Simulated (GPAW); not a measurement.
# A GW run on GaN (F-43m) in GPAW, with inputs changed

Aim: change inputs of a GW run on GaN (F-43m) and see what moves.

Program: GPAW 26.7.0. Level of theory: PBE and many-body steps on it, plane waves. Results are calculated unless marked as measured.

## (1) The starting structure

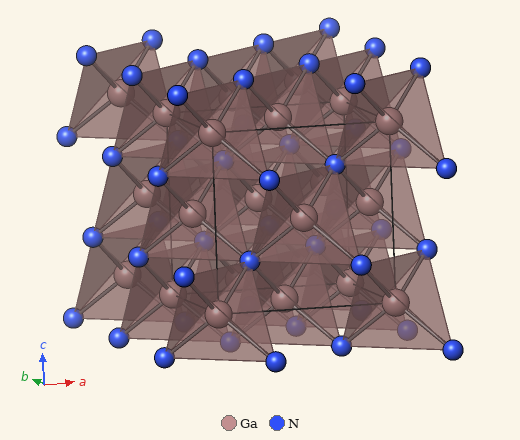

The starting structure, seen slightly off an axis (gallium pink, nitrogen blue). 1×2×1 cells are drawn. This picture shows the conventional cell, with its axes. Some periodic images of atoms are drawn too.

Coordinates:

```xyz
2
Lattice="0.0000 2.2535 2.2535 2.2535 0.0000 2.2535 2.2535 2.2535 0.0000" Properties=species:S:1:pos:R:3 pbc="T T T"
Ga    0.0000    0.0000    0.0000
N     3.3803    3.3803    3.3803
```

The cell and positions are those that the Materials Project relaxed with its own functionals (PBE, PBE+U or r2SCAN), kept fixed. This is not the form that GaN usually takes at ambient conditions.

## (2) Base

This step: GPAW 26.7.0; G0W0 on PBE, plane waves, PAW.

G0W0 replaces the xc potential by the self-energy, built once from these orbitals. Only a window of levels is corrected, while the sums run over the empty bands that the input names.

run.py reads:

```python
import json
import numpy as np
from gpaw.mpi import world
from gpaw.response.g0w0 import G0W0

gw = G0W0('full.gpw',
    filename='gw',
    kpts=[0],
    bands=(2, 6),
    ecut=105,
    nbands=55,
    integrate_gamma='WS',
    ppa=True)
gw.calculate()
res = {mode: {k: v for k, v in r.items() if k != 'sigma_eskwn'}
       for mode, r in gw.all_results.items()}

if world.rank == 0:
    with open('result.json', 'w') as f:
        json.dump(res, f, default=lambda x: x.tolist())
```

Command:

```sh
$ mpirun -n 4 gpaw python run.py
```

Numbers of over 12 decimals in the logs are rounded to 6 here.

The program printed:

```text
Using integrator: PointIntegrator
FrequencyGridDescriptor(from 0.000+0.000j to 0.000+27.211j eV, 2 points)
Nonperiodic BCs:  [False False False]
Using integrator: PointIntegrator
FrequencyGridDescriptor(from 0.000+0.000j to 0.000+27.211j eV, 2 points)
Nonperiodic BCs:  [False False False]
  ___  _ _ _
 |   || | | |
 | | || | | |
 |__ ||_____|
 |___|

BZ k-points: Symmetries present (total): 24

  [... matrices ...]
216 k-points: 6 x 6 x 6 Monkhorst-Pack grid + [1/12,1/12,1/12]
16 k-points in the irreducible part of the Brillouin zone
       k-points in crystal coordinates                weights
   0:     0.00000000    0.00000000    0.00000000          1/216
   1:     0.16666667    0.16666667    0.00000000          6/216
   2:     0.16666667    0.16666667    0.16666667          8/216
   3:     0.33333333    0.16666667    0.16666667         12/216
   4:     0.33333333    0.33333333   -0.33333333         12/216
   5:     0.33333333    0.33333333    0.00000000          6/216
   6:     0.33333333    0.33333333    0.16666667         24/216
   7:     0.33333333    0.33333333    0.33333333          8/216
   8:     0.50000000    0.33333333   -0.33333333         24/216
   9:     0.50000000    0.33333333   -0.16666667         12/216
          ...
  15:     0.50000000    0.50000000    0.50000000          4/216

Distributing spins, k-points and bands (1 x 1 x 4) over 4 processes
Number of blocks: 1

Quasi particle states:
k-points (IBZ indices): [0]
Band range: (2, 6)
  [... matrices ...]
Computational parameters:
Plane wave cut-off: 105 eV
Number of bands: 55
Coulomb cutoff: None
Broadening: 0.1 eV

fxc modes: GW
Kernel: RPA
Using Godby-Needs plasmon-pole approximation:
  Fitting energy: i*E0, E0 = 1.000 Hartree
Summing all q:

Calculating screened Coulomb potential
No Coulomb truncation
FrequencyGridDescriptor(from 0.000+0.000j to 0.000+27.211j eV, 2 points)
Removing empty qpoint cache files...

Calculating chi0 body with:
    Ground state adapter containing:
    Number of spins: 1
    Number of kpoints: 216
    Number of irreducible kpoints: 16
    Number of completely occupied states: 4
    Number of partially occupied states: 4
    Occupied states memory: 0.48828125 M / cpu

    Linear response parametrization:
    q_c: [1.3877787807814457e-17, 1.3877787807814457e-17, 1.3877787807814457e-17]
    Number of frequency points: 2
    Planewave cutoff: 105.0
    Number of bands: 55
    Number of planewaves: 59
    Broadening (eta): 1e-06
    comm.size: 4
    kncomm.size: 4
    blockcomm.size: 1

    Memory estimate of potentially large arrays:
        chi0_wGG: 0.106232 M / cpu
Integrating chi0 body.

Symmetries of q_c:
    Direct symmetries (Uq -> q): 24
    Indirect symmetries (TUq -> q): 24
In total 48 allowed symmetries.

  [... matrices ...]
16 groups of equivalent kpoints. 92.592593% reduction.

Integral kind: response function
Integrating chi0 head and wings.

Symmetries of q_c:
    Direct symmetries (Uq -> q): 24
    Indirect symmetries (TUq -> q): 24
In total 48 allowed symmetries.

  [... matrices ...]
16 groups of equivalent kpoints. 92.592593% reduction.

Integral kind: response function wings

Calculating chi0 body with:
    Ground state adapter containing:
    Number of spins: 1
    Number of kpoints: 216
    Number of irreducible kpoints: 16
    Number of completely occupied states: 4
    Number of partially occupied states: 4
[... the further q-points ...]

Results:
f:      Occupation numbers
eps:     KS-eigenvalues [eV]
vxc:     KS vxc [eV]
exx:     Exact exchange [eV]
sigma:   Self-energies [eV]
dsigma:  Self-energy derivatives
Z:       Renormalization factors
qp:      QP-energies [eV]

k-point 0 (0): (0.000, 0.000, 0.000)                GW
band       f     eps     vxc     exx   sigma  dsigma       Z      qp
                                                                   GW
   2   1.000   6.408 -18.997 -22.329   2.849  -0.275   0.784   6.029
   3   1.000   6.408 -18.997 -22.329   2.849  -0.275   0.784   6.029
   4   0.000   8.212 -15.688 -11.478  -3.041  -0.226   0.816   9.166
   5   0.000  16.801 -13.883  -7.963  -4.508  -0.213   0.825  17.965
```

Elapsed: 21 s, on 4 MPI ranks of Arm Neoverse V1, shared host; peak memory 1.1 GiB; 82 s of CPU time.

This step gave:

| Property | Result |
| --- | --- |
| G0W0 gap on the points computed | 3.136 eV |
| least direct G0W0 gap on the computed points | 3.136 eV |
| Z at the valence top | 0.7843 |
| Z at the conduction bottom | 0.8159 |
| starting gap on the mesh | 1.804 eV |
| k of the valence top | 0, 0, 0 |
| k of the conduction bottom | 0, 0, 0 |

The gap on the mesh goes from 1.80 eV to 3.14 eV, a correction of +1.33 eV.

## (3) Low response cutoff

run.py: that of step 2 with these lines changed.

```diff
@@ -9,4 +9,4 @@
     bands=(2, 6),
-    ecut=105,
-    nbands=55,
+    ecut=10,
+    nbands=86,
     integrate_gamma='WS',
```

Command:

```sh
$ mpirun -n 4 gpaw python run.py
```

The program printed:

```text
Using integrator: PointIntegrator
FrequencyGridDescriptor(from 0.000+0.000j to 0.000+27.211j eV, 2 points)
Nonperiodic BCs:  [False False False]
Using integrator: PointIntegrator
FrequencyGridDescriptor(from 0.000+0.000j to 0.000+27.211j eV, 2 points)
Nonperiodic BCs:  [False False False]
  ___  _ _ _
 |   || | | |
 | | || | | |
 |__ ||_____|
 |___|

BZ k-points: Symmetries present (total): 24

  [... matrices ...]
216 k-points: 6 x 6 x 6 Monkhorst-Pack grid + [1/12,1/12,1/12]
16 k-points in the irreducible part of the Brillouin zone
       k-points in crystal coordinates                weights
   0:     0.00000000    0.00000000    0.00000000          1/216
   1:     0.16666667    0.16666667    0.00000000          6/216
   2:     0.16666667    0.16666667    0.16666667          8/216
[...]
9:     0.50000000    0.33333333   -0.16666667         12/216
          ...
  15:     0.50000000    0.50000000    0.50000000          4/216

Distributing spins, k-points and bands (1 x 1 x 4) over 4 processes
Number of blocks: 1

Quasi particle states:
k-points (IBZ indices): [0]
Band range: (2, 6)
  [... matrices ...]
Computational parameters:
Plane wave cut-off: 10 eV
Number of bands: 86
Coulomb cutoff: None
Broadening: 0.1 eV

fxc modes: GW
Kernel: RPA
Using Godby-Needs plasmon-pole approximation:
  Fitting energy: i*E0, E0 = 1.000 Hartree
Summing all q:

Calculating screened Coulomb potential
No Coulomb truncation
FrequencyGridDescriptor(from 0.000+0.000j to 0.000+27.211j eV, 2 points)
Removing empty qpoint cache files...

Calculating chi0 body with:
    Ground state adapter containing:
    Number of spins: 1
    Number of kpoints: 216
    Number of irreducible kpoints: 16
    Number of completely occupied states: 4
    Number of partially occupied states: 4
    Occupied states memory: 0.48828125 M / cpu

    Linear response parametrization:
    q_c: [1.3877787807814457e-17, 1.3877787807814457e-17, 1.3877787807814457e-17]
    Number of frequency points: 2
    Planewave cutoff: 10.0
    Number of bands: 86
    Number of planewaves: 1
    Broadening (eta): 1e-06
    comm.size: 4
    kncomm.size: 4
    blockcomm.size: 1

    Memory estimate of potentially large arrays:
        chi0_wGG: 3.0517578125e-05 M / cpu
Integrating chi0 body.

Symmetries of q_c:
    Direct symmetries (Uq -> q): 24
    Indirect symmetries (TUq -> q): 24
In total 48 allowed symmetries.

  [... matrices ...]
16 groups of equivalent kpoints. 92.592593% reduction.

Integral kind: response function
Integrating chi0 head and wings.

Symmetries of q_c:
    Direct symmetries (Uq -> q): 24
    Indirect symmetries (TUq -> q): 24
In total 48 allowed symmetries.

  [... matrices ...]
16 groups of equivalent kpoints. 92.592593% reduction.

Integral kind: response function wings

Calculating chi0 body with:
    Ground state adapter containing:
    Number of spins: 1
    Number of kpoints: 216
    Number of irreducible kpoints: 16
    Number of completely occupied states: 4
    Number of partially occupied states: 4
[... the further q-points ...]

Results:
f:      Occupation numbers
eps:     KS-eigenvalues [eV]
vxc:     KS vxc [eV]
exx:     Exact exchange [eV]
sigma:   Self-energies [eV]
dsigma:  Self-energy derivatives
Z:       Renormalization factors
qp:      QP-energies [eV]

k-point 0 (0): (0.000, 0.000, 0.000)                GW
band       f     eps     vxc     exx   sigma  dsigma       Z      qp
                                                                   GW
   2   1.000   6.408 -18.997 -22.329   2.884  -0.180   0.848   6.028
   3   1.000   6.408 -18.997 -22.329   2.884  -0.180   0.848   6.028
   4   0.000   8.212 -15.688 -11.478  -2.790  -0.172   0.853   9.423
   5   0.000  16.801 -13.883  -7.963  -3.760  -0.184   0.845  18.625
```

Elapsed: 30 s, on 4 MPI ranks; peak memory 0.94 GiB.

This step gave:

```yaml
g0w0_gap_on_the_points_computed: 3.395 eV
least_direct_g0w0_gap_on_the_computed_points: 3.395 eV
z_at_the_valence_top: 0.8477
z_at_the_conduction_bottom: 0.8529
starting_gap_on_the_mesh: 1.804 eV
k_of_the_valence_top: 0, 0, 0
k_of_the_conduction_bottom: 0, 0, 0
```

## (4) More bands than the file holds

run.py: that of step 3 with these lines changed.

```diff
@@ -9,4 +9,4 @@
     bands=(2, 6),
-    ecut=10,
-    nbands=86,
+    ecut=140,
+    nbands=1050,
     integrate_gamma='WS',
```

Command:

```sh
$ mpirun -n 4 gpaw python run.py
```

The program printed:

```text
Using integrator: PointIntegrator
FrequencyGridDescriptor(from 0.000+0.000j to 0.000+27.211j eV, 2 points)
Nonperiodic BCs:  [False False False]
Using integrator: PointIntegrator
FrequencyGridDescriptor(from 0.000+0.000j to 0.000+27.211j eV, 2 points)
Nonperiodic BCs:  [False False False]
  ___  _ _ _
 |   || | | |
 | | || | | |
 |__ ||_____|
 |___|

BZ k-points: Symmetries present (total): 24

  [... matrices ...]
216 k-points: 6 x 6 x 6 Monkhorst-Pack grid + [1/12,1/12,1/12]
16 k-points in the irreducible part of the Brillouin zone
       k-points in crystal coordinates                weights
   0:     0.00000000    0.00000000    0.00000000          1/216
   1:     0.16666667    0.16666667    0.00000000          6/216
   2:     0.16666667    0.16666667    0.16666667          8/216
[...]
9:     0.50000000    0.33333333   -0.16666667         12/216
          ...
  15:     0.50000000    0.50000000    0.50000000          4/216

Distributing spins, k-points and bands (1 x 1 x 4) over 4 processes
Number of blocks: 1

Quasi particle states:
k-points (IBZ indices): [0]
Band range: (2, 6)
  [... matrices ...]
Computational parameters:
Plane wave cut-off: 140 eV
Number of bands: 1050
Coulomb cutoff: None
Broadening: 0.1 eV

fxc modes: GW
Kernel: RPA
Using Godby-Needs plasmon-pole approximation:
  Fitting energy: i*E0, E0 = 1.000 Hartree
Summing all q:

Calculating screened Coulomb potential
No Coulomb truncation
FrequencyGridDescriptor(from 0.000+0.000j to 0.000+27.211j eV, 2 points)
Removing empty qpoint cache files...

Calculating chi0 body with:
    Ground state adapter containing:
    Number of spins: 1
    Number of kpoints: 216
    Number of irreducible kpoints: 16
    Number of completely occupied states: 4
    Number of partially occupied states: 4
    Occupied states memory: 0.48828125 M / cpu

    Linear response parametrization:
    q_c: [1.3877787807814457e-17, 1.3877787807814457e-17, 1.3877787807814457e-17]
    Number of frequency points: 2
    Planewave cutoff: 140.0
    Number of bands: 1050
    Number of planewaves: 65
    Broadening (eta): 1e-06
    comm.size: 4
    kncomm.size: 4
    blockcomm.size: 1

    Memory estimate of potentially large arrays:
        chi0_wGG: 0.128937 M / cpu
Integrating chi0 body.

Symmetries of q_c:
    Direct symmetries (Uq -> q): 24
    Indirect symmetries (TUq -> q): 24
In total 48 allowed symmetries.

  [... matrices ...]
16 groups of equivalent kpoints. 92.592593% reduction.

Integral kind: response function

--- the script ended with ---
AssertionError: Increase GS-nbands or decrease chi0-nbands!
```

It took 13 s on 4 MPI ranks; peak memory 0.86 GiB.

The run stopped with an error after 13 s.

The program's words: AssertionError: Increase GS-nbands or decrease chi0-nbands!

The fault put into this input: more bands than the file holds.

## (5) Side by side

Times are wall times on 4 MPI ranks of Arm Neoverse V1, shared host, good to a factor of about two.

```csv
run,mesh,bands,screening cutoff (eV),DFT gap (eV),gap on the mesh (eV),direct (eV),time
base,6×6×6,55,105,1.804,3.136,3.136,21 s
low response cutoff,6×6×6,86,10,1.804,3.395,3.395,30 s
```

## (6) Outcome

| Quantity | Value |
| --- | --- |
| base | 3.136 eV |
| low response cutoff | 3.395 eV |
| known limits | not at the basis limit; no spin-orbit coupling |

**Reading.** Low response cutoff: +0.259 eV against base (keys changed: ecut_chi and nbands; the shift is their joint effect). Bands and cutoff are finite, so the gap is not at the basis limit. The miss can reach some tenths of an eV and take either sign; the mesh is an error of its own. These stock PAW sets were not made for GW; the filled d or f shell of Ga lies in the frozen core, which bears on start and correction. In the G0W0 runs levels were corrected at 1 k point alone, so a gap called «on the mesh» is the least over those, and an edge elsewhere would be missed. The many-body steps are scalar-relativistic: spin-orbit coupling is not in them.

[Paths, hosts, dates, memory and timing lines, banners, echoed tables and standing remarks are left out of the program output.]

[Logs are printed without paths, hosts, clocks, repeated set-up lines and the standing remarks that a program may print on its own settings, such as how far it seeks lower states.]

[Runs of the session that timed out or met a known fault of the program may be left out.]

[Hosts, paths, dates, database ids (printed as entryN), source tags and the programs' standing remarks are cut or masked in the printed files.]
